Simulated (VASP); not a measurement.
# Band structure of AgI, by element

AgI, cubic, space group F4̄3m (No. 216), with a = 6.473 Å. Calculated in VASP with the TB-mBJ functional and spin–orbit coupling (a plane-wave cutoff of 350 eV and 6 × 6 × 6 k-points). The size of the dots shows how much of each state lies on each element, as shares of the weight projected on atoms.

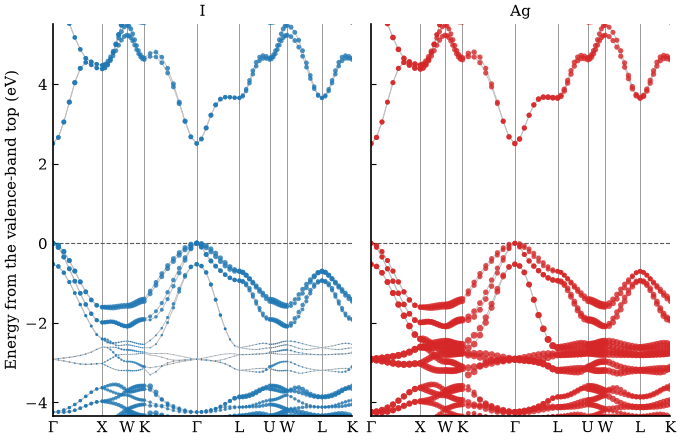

At the valence-band top, at Γ, 54 % of the weight lies on I and 46 % on Ag. At the conduction-band bottom, at Γ, 58 % of the weight lies on Ag and 42 % on I. Both band edges lie at Γ on this path. The smallest gap on the path, 2.51 eV, is a vertical one to within 0.01 eV.

Cost of the run (VASP, SCF and bands, TB-mBJ, spin-orbit, AgI, 2 atoms, k-mesh 6×6×6, cutoff 350 eV): 3.7 min of wall time on 4 MPI ranks of AMD EPYC 7R43 (Zen 3), shared host.
